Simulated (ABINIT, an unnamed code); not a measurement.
# Converging GW for AlGaN2 (P-4m2) in ABINIT

Wanted: a converged G0W0 gap of AlGaN2 (P-4m2), or an estimate of the limit.

Main program and level: ABINIT 10.8.3; LDA and many-body steps on it, plane waves.

### Step 1. The structure

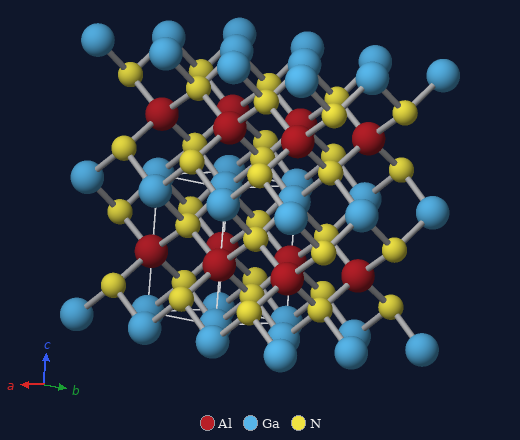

The cell as given, from a free direction (aluminium red, gallium blue, nitrogen yellow). 2×3×2 cells are drawn. Some periodic images of atoms are drawn too.

The cell and positions are those that the Materials Project relaxed with its own functionals (PBE, PBE+U or r2SCAN), kept fixed.

### Step 2. Empty states on the mesh, 4×4×2 mesh, 95 bands

This step: ABINIT 10.8.3; DFT, LDA, plane waves, norm-conserving pseudopotentials.

The sums over transitions need many empty states on a uniform mesh; this step solves for them.

Contents of run.abi:

```
acell 3*1.0 Angstrom
rprim 
  3.140877048700 0.000000000000 0.000000000000
  0.000000000000 3.140877048700 0.000000000000
  0.000000000000 0.000000000000 4.423837940000
ntypat 3
znucl 13 31 7
natom 4
typat 1 2 3 3
xred 
  0.500000000000 0.500000000000 0.500000000000
  0.000000000000 0.000000000000 0.000000000000
  0.500000000000 0.000000000000 0.738264810000
  0.000000000000 0.500000000000 0.261735190000
pp_dirpath "pseudos"
pseudos "Al.upf, Ga.upf, N.upf"
ecut 45
ngkpt 4 4 2
nshiftk 1
shiftk 0 0 0
kptopt 1
chksymbreak 0
iscf -2
irdden 1
istwfk *1
nband 95
nbdbuf 8
tolwfr 1e-09
nstep 60
prtvol 0
indata_prefix "in"
outdata_prefix "out"
tmpdata_prefix "tmp"
```

Run with:

```bash
$ OMP_NUM_THREADS=1 mpirun -n 4 abinit run.abi > log
```

Numbers of over 12 decimals in the logs are rounded to 6 here.

What it wrote:

```text
.Version 10.8.3 of ABINIT. v10.8.2 released Aug 2026.

 Symmetries : space group P-4 m 2 (#115); Bravais tP (primitive tetrag.)
[... echo of the input left out ...]
== DATASET  1 ==================================================================
-   mpi_nproc: 4, omp_nthreads: 1 (-1 if OMP is not activated)

--- !DatasetInfo
iteration_state: {dtset: 1, }
dimensions: {natom: 4, nkpt: 12, mband: 95, nsppol: 1, nspinor: 1, nspden: 1, mpw: 4296, }
cutoff_energies: {ecut:  45.0, pawecutdg:  -1.0, }
[...]
2.51452    2.51452    2.51618    2.58936    2.61148    2.61148    2.62952    2.63464
   2.63464    2.68761    2.69361    2.75421    2.75688    2.79065    2.81251    2.81251
   2.83976    2.84398    2.85133    2.85134    2.85388    2.87513    2.88390
 prteigrs : prtvol=0 or 1, do not print more k-points.

== END DATASET(S) ==============================================================
================================================================================

 -outvars: echo values of variables after computation  --------
            nband          95
             nkpt          12
          spgroup         115
 [... the other variables as echoed above ...]

 Calculation completed.
```

It took 37 s on 4 MPI ranks of Arm Neoverse V1, shared host; peak memory 0.34 GiB; 2.4 min of CPU time.

This step gave:

| Quantity | Value |
| --- | --- |
| gap | 2.872 eV |
| k of the valence top | 0, 0, 0 |
| k of the conduction bottom | 0, 0, 0 |
| least direct gap | 2.872 eV |
| k points computed | 12 |
| lowest point of the top converged band, above the valence top | 66.3914 eV |

On this mesh the gap is 2.872 eV.

The density comes from a self-consistent run that is not shown.

### Step 3. Screening, 4×4×2 mesh, 25 bands, screening to 62.6 eV

The RPA dielectric matrix is built and inverted for each q.

This step: RPA screening on LDA, plane waves, norm-conserving pseudopotentials.

run.abi, as its differences from that of step 2:

```diff
@@ -22,10 +22,11 @@
 chksymbreak 0
-iscf -2
-irdden 1
 istwfk *1
-nband 95
-nbdbuf 8
-tolwfr 1e-09
-nstep 60
-prtvol 0
+occopt 1
+irdwfk 1
+optdriver 3
+nband 25
+ecuteps 2.3
+inclvkb 2
+awtr 1
+symchi 1
 indata_prefix "in"
```

What it wrote:

```text
.Version 10.8.3 of ABINIT. v10.8.2 released Aug 2026.

 Symmetries : space group P-4 m 2 (#115); Bravais tP (primitive tetrag.)
[... echo of the input left out ...]
== DATASET  1 ==================================================================
-   mpi_nproc: 4, omp_nthreads: 1 (-1 if OMP is not activated)

--- !DatasetInfo
iteration_state: {dtset: 1, }
dimensions: {natom: 4, nkpt: 12, mband: 25, nsppol: 1, nspinor: 1, nspden: 1, mpw: 4296, }
cutoff_energies: {ecut:  45.0, pawecutdg:  -1.0, }
electrons: {nelect:   3.40000000E+01, charge:   0.00000000E+00, occopt:   1.00000000E+00, tsmear:   1.00000000E-02, }

 SCREENING: Calculation of the susceptibility and dielectric matrices

 Based on a program developped by R.W. Godby, V. Olevano, G. Onida, and L. Reining.
 Incorporated in ABINIT by V. Olevano, G.-M. Rignanese, and M. Torrent.
.Using double precision arithmetic ; gwpc =  8

[... cell and pseudopotentials left out ...]
--------------------------------------------------------------------------------

 ==== K-mesh for the wavefunctions ====
 Number of points in the irreducible wedge :    12
[... list of points left out ...]
 Together with  8 symmetry operations and time-reversal symmetry
 yields    32 points in the full Brillouin Zone.

 ==== Q-mesh for the screening function ====
 Number of points in the irreducible wedge :    12
[... list of points left out ...]
 Together with  8 symmetry operations and time-reversal symmetry
 yields    32 points in the full Brillouin Zone.

 setmesh: FFT mesh size selected  =    24x   24x   32
          total number of points  =        18432

 vcoul_init : cutoff-mode = AUXILIARY_FUNCTION
 q-points for optical limit:   1
     1)      0.000010    0.000020    0.000030

- screening: taking advantage of time-reversal symmetry
- Maximum band index for partially occupied states nbvw = 17
- Remaining bands to be divided among processors   nbcw = 8
- Number of bands treated by each node ~2

 Number of electrons calculated from density =   34.0000; Expected =   34.0000
 average of density, n =  0.115447
 r_s =    1.2740
 omega_plasma =   32.7753 [eV]

 calculating chi0 at frequencies [eV] :
  1    0.000000E+00    0.000000E+00
  2    0.000000E+00    3.277527E+01

--------------------------------------------------------------------------------
  q-point number  1        q = ( 0.000000, 0.000000, 0.000000) [r.l.u.]
--------------------------------------------------------------------------------
[... chi0 elements left out ...]
 For q-point:  0.000010 0.000020 0.000030
  dielectric constant =   5.4151
  dielectric constant without local fields =   5.6790

  Average fulfillment of the sum rule on Im[epsilon] for q-point    1 :     10.00  [%]
[... wings left out ...]
  q-point number  2        q = ( 0.250000, 0.000000, 0.000000) [r.l.u.]
--------------------------------------------------------------------------------
[... chi0 elements left out ...]
  Average fulfillment of the sum rule on Im[epsilon] for q-point    2 :     23.12  [%]

 [... 10 further q-points ...]
```

Elapsed: 6 s, on 4 MPI ranks; peak memory 0.46 GiB.

This step gave:

| Property | Result |
| --- | --- |
| ε∞ with local fields, on this mesh, along the program's q direction | 5.415 |
| the same without local fields | 5.679 |
| plasma frequency | 32.78 eV |
| plane waves in the screening matrix | 49 |

Local fields lower ε∞ by 5 %. On a Γ-centred mesh this coarse the value itself is usually too large, while a short band sum pulls it down.

### Step 4. 25 bands, 62.6 eV

The self-energy is evaluated for the states that the input lists, and the levels follow from it, in one-shot runs by the linearised quasiparticle equation.

This step: G0W0 on LDA, plane waves, norm-conserving pseudopotentials.

run.abi, as its differences from that of step 3:

```diff
@@ -25,8 +25,15 @@
 irdwfk 1
-optdriver 3
+optdriver 4
 nband 25
+gwcalctyp 0
+ecutsigx 45
+symsigma 1
+nkptgw 1
+kptgw 
+  0.0000000000 0.0000000000 0.0000000000
+bdgw 
+  16 19
 ecuteps 2.3
-inclvkb 2
-awtr 1
-symchi 1
+irdscr 1
+ppmodel 1
 indata_prefix "in"
```

What it wrote:

```text
.Version 10.8.3 of ABINIT. v10.8.2 released Aug 2026.

 Symmetries : space group P-4 m 2 (#115); Bravais tP (primitive tetrag.)
[... echo of the input left out ...]
== DATASET  1 ==================================================================
-   mpi_nproc: 4, omp_nthreads: 1 (-1 if OMP is not activated)

--- !DatasetInfo
iteration_state: {dtset: 1, }
dimensions: {natom: 4, nkpt: 12, mband: 25, nsppol: 1, nspinor: 1, nspden: 1, mpw: 4296, }
cutoff_energies: {ecut:  45.0, pawecutdg:  -1.0, }
electrons: {nelect:   3.40000000E+01, charge:   0.00000000E+00, occopt:   1.00000000E+00, tsmear:   1.00000000E-02, }

 SIGMA: Calculation of the GW corrections

 Based on a program developped by R.W. Godby, V. Olevano, G. Onida, and L. Reining.
 Incorporated in ABINIT by V. Olevano, G.-M. Rignanese, and M. Torrent.
.Using double precision arithmetic ; gwpc =  8

[... cell and pseudopotentials left out ...]
--------------------------------------------------------------------------------

 ==== K-mesh for the wavefunctions ====
 Number of points in the irreducible wedge :    12
[... list of points left out ...]
 Together with  8 symmetry operations and time-reversal symmetry
 yields    32 points in the full Brillouin Zone.

 ==== Q-mesh for screening function ====
 Number of points in the irreducible wedge :    12
[... list of points left out ...]
 Together with  8 symmetry operations and time-reversal symmetry
 yields    32 points in the full Brillouin Zone.

 vcoul_init : cutoff-mode = AUXILIARY_FUNCTION
 q-points for optical limit:   1
     1)      0.000010    0.000020    0.000030
 setmesh: FFT mesh size selected  =    36x   36x   54
          total number of points  =        69984

 Number of electrons calculated from density =   34.0000; Expected =   34.0000
 average of density, n =  0.115447
 r_s =    1.2740
 omega_plasma =   32.7753 [eV]

 === KS Band Gaps ===
  >>>> For spin  1
   Minimum direct gap =   2.8720 [eV], located at k-point      :   0.0000  0.0000  0.0000
   Fundamental gap    =   2.8720 [eV], Top of valence bands at :   0.0000  0.0000  0.0000
                                       Bottom of conduction at :   0.0000  0.0000  0.0000
 SIGMA fundamental parameters:
 PLASMON POLE MODEL  1
 number of plane-waves for SigmaX                 4201
 number of plane-waves for SigmaC and W             49
 number of plane-waves for wavefunctions          4201
 number of bands                                    25
 number of independent spin polarizations            1
 number of spinorial components                      1
 number of k-points in IBZ                          12
 number of q-points in IBZ                          12
 number of symmetry operations                       8
 number of k-points in BZ                           32
 number of q-points in BZ                           32
 number of frequencies for dSigma/dE                 9
 frequency step for dSigma/dE [eV]                0.25
 number of omega for Sigma on real axis              0
 max omega for Sigma on real axis  [eV]           0.00
 zcut for avoiding poles [eV]                     0.10

 EPSILON^-1 parameters (SCR file):
 dimension of the eps^-1 matrix on file             49
 dimension of the eps^-1 matrix used                49
 number of plane-waves for wavefunctions          4201
 number of bands                                    25
 number of q-points in IBZ                          12
 number of frequencies                               2
 number of real frequencies                          1
 number of imag frequencies                          1

 matrix elements of self-energy operator (all in [eV])

 Perturbative Calculation

--- !SelfEnergy_ee
iteration_state: {dtset: 1, }
kpoint     : [   0.000,    0.000,    0.000, ]
spin       : 1
KS_gap     :    2.872
QP_gap     :    4.395
Delta_QP_KS:    1.523
data: !SigmaeeData |
     Band     E0 <VxcDFT>   SigX SigC(E0)      Z dSigC/dE  Sig(E)    E-E0       E
       16   6.057 -17.927 -21.690   4.101   0.793  -0.261 -17.659   0.268   6.324
       17   6.057 -17.927 -21.690   4.101   0.793  -0.261 -17.659   0.268   6.324
       18   8.929 -13.963  -9.273  -2.525   0.827  -0.209 -12.172   1.790  10.719
       19   9.588 -11.842  -7.310  -2.541   0.842  -0.188 -10.166   1.676  11.264

== END DATASET(S) ==============================================================
================================================================================

 -outvars: echo values of variables after computation  --------
           etotal      0.0000000000E+00
            nband          25
             nkpt          12
          spgroup         115
 [... the other variables as echoed above ...]

 Calculation completed.
```

The job ended after 3.8 s (4 MPI ranks; peak memory 0.39 GiB; 15 s of CPU time).

This step gave:

```yaml
g0w0_gap_on_the_points_computed: 4.395 eV
starting_gap_on_the_mesh: 2.872 eV
k_of_the_valence_top: 0, 0, 0
k_of_the_conduction_bottom: 0, 0, 0
z_at_the_valence_top: 0.793
z_at_the_conduction_bottom: 0.827
least_direct_g0w0_gap_on_the_computed_points: 4.395 eV
```

The gap on the mesh goes from 2.87 eV to 4.39 eV, a correction of +1.52 eV.

### Step 5. Screening, 4×4×2 mesh, 45 bands, screening to 114.3 eV

This step: RPA screening on LDA, plane waves, norm-conserving pseudopotentials.

run.abi, as its differences from that of step 4:

```diff
@@ -25,15 +25,8 @@
 irdwfk 1
-optdriver 4
-nband 25
-gwcalctyp 0
-ecutsigx 45
-symsigma 1
-nkptgw 1
-kptgw 
-  0.0000000000 0.0000000000 0.0000000000
-bdgw 
-  16 19
-ecuteps 2.3
-irdscr 1
-ppmodel 1
+optdriver 3
+nband 45
+ecuteps 4.2
+inclvkb 2
+awtr 1
+symchi 1
 indata_prefix "in"
```

What it wrote:

```text
.Version 10.8.3 of ABINIT. v10.8.2 released Aug 2026.

 Symmetries : space group P-4 m 2 (#115); Bravais tP (primitive tetrag.)
[... echo of the input left out ...]
== DATASET  1 ==================================================================
-   mpi_nproc: 4, omp_nthreads: 1 (-1 if OMP is not activated)

--- !DatasetInfo
iteration_state: {dtset: 1, }
dimensions: {natom: 4, nkpt: 12, mband: 45, nsppol: 1, nspinor: 1, nspden: 1, mpw: 4296, }
cutoff_energies: {ecut:  45.0, pawecutdg:  -1.0, }
electrons: {nelect:   3.40000000E+01, charge:   0.00000000E+00, occopt:   1.00000000E+00, tsmear:   1.00000000E-02, }

 SCREENING: Calculation of the susceptibility and dielectric matrices

 Based on a program developped by R.W. Godby, V. Olevano, G. Onida, and L. Reining.
 Incorporated in ABINIT by V. Olevano, G.-M. Rignanese, and M. Torrent.
.Using double precision arithmetic ; gwpc =  8

[... cell and pseudopotentials left out ...]
--------------------------------------------------------------------------------

 ==== K-mesh for the wavefunctions ====
 Number of points in the irreducible wedge :    12
[... list of points left out ...]
 Together with  8 symmetry operations and time-reversal symmetry
 yields    32 points in the full Brillouin Zone.

 ==== Q-mesh for the screening function ====
 Number of points in the irreducible wedge :    12
[... list of points left out ...]
 Together with  8 symmetry operations and time-reversal symmetry
 yields    32 points in the full Brillouin Zone.

 setmesh: FFT mesh size selected  =    24x   24x   36
          total number of points  =        20736

 vcoul_init : cutoff-mode = AUXILIARY_FUNCTION
 q-points for optical limit:   1
     1)      0.000010    0.000020    0.000030

- screening: taking advantage of time-reversal symmetry
- Maximum band index for partially occupied states nbvw = 17
- Remaining bands to be divided among processors   nbcw = 28
- Number of bands treated by each node ~7

 Number of electrons calculated from density =   34.0000; Expected =   34.0000
 average of density, n =  0.115447
 r_s =    1.2740
 omega_plasma =   32.7753 [eV]

 calculating chi0 at frequencies [eV] :
  1    0.000000E+00    0.000000E+00
  2    0.000000E+00    3.277527E+01

--------------------------------------------------------------------------------
  q-point number  1        q = ( 0.000000, 0.000000, 0.000000) [r.l.u.]
--------------------------------------------------------------------------------
[... chi0 elements left out ...]
 For q-point:  0.000010 0.000020 0.000030
  dielectric constant =   5.4358
  dielectric constant without local fields =   5.8815

  Average fulfillment of the sum rule on Im[epsilon] for q-point    1 :     26.23  [%]
[... wings left out ...]
  q-point number  2        q = ( 0.250000, 0.000000, 0.000000) [r.l.u.]
--------------------------------------------------------------------------------
[... chi0 elements left out ...]
  Average fulfillment of the sum rule on Im[epsilon] for q-point    2 :     36.89  [%]

 [... 10 further q-points ...]
```

Wall time 16 s (4 MPI ranks); peak memory 0.73 GiB.

This step gave:

```
ε∞ with local fields, on this mesh, along the program's q direction : 5.436
the same without local fields                                       : 5.881
plasma frequency                                                    : 32.78 eV
plane waves in the screening matrix                                 : 123
```

(Part 1 of 2 ends here.)

[Paths, hosts, dates, memory and timing lines, banners, echoed tables and standing remarks are left out of the program output.]

[Logs are printed without paths, hosts, clocks, repeated set-up lines and the standing remarks that a program may print on its own settings, such as how far it seeks lower states.]

[Runs of the session that timed out or met a known fault of the program may be left out.]

[Hosts, paths, dates, database ids (printed as entryN), source tags and the programs' standing remarks are cut or masked in the printed files.]

[G0W0 gaps are taken among the corrected bands and points alone; a level outside them can change the order at an edge.]

[Where the unnamed code stands beside ABINIT at settings called matched, ABINIT's density can come from a denser mesh and the files from another edition; pairs whose starting gaps differed by over 0.03 eV were left out, so agreement reads better than it is.]
